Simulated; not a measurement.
# The crystal structure of Ca₁₁Ga₇

Ca₁₁Ga₇, cubic, space group Fm3̄m (No. 225); a = 15.862 Å. The picture shows the structure after relaxing cell and atoms with PBEsol.

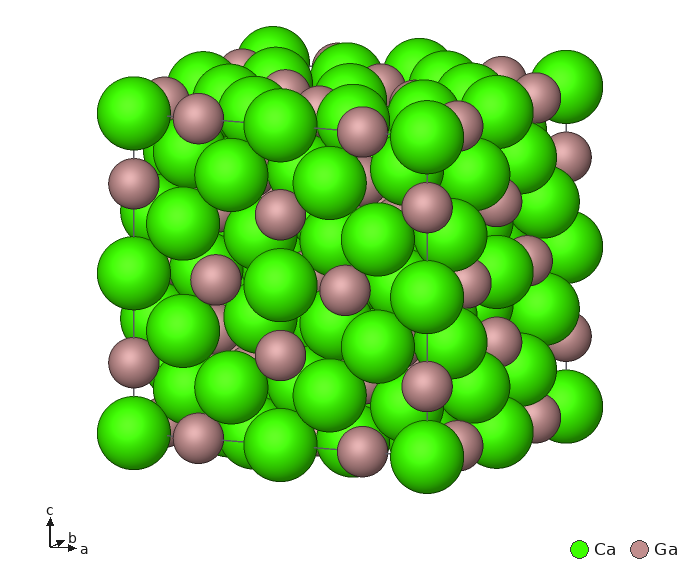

Balls are drawn so that nearest neighbours touch.

Of the 56 Ga atoms in the cell, 24 have nine Ca neighbours, eight at 3.20–3.24 Å and one at 3.49 Å. The other 32 have six Ca and three Ga neighbours, three at 2.66 Å and six at 3.07–3.16 Å.

With 8 formula units in a cell of 3990.6 Å³ the density is 3.09 g/cm³. Whether Ca₁₁Ga₇ takes this structure at room conditions isn't tested here.

The run (cell relaxation, PBEsol, Ca11Ga7, 36 atoms, k-mesh 4×4×4, cutoff 420 eV) took 94 s on 4 threads of Intel Xeon Platinum 8375C at 2.90GHz (Ice Lake), shared host.
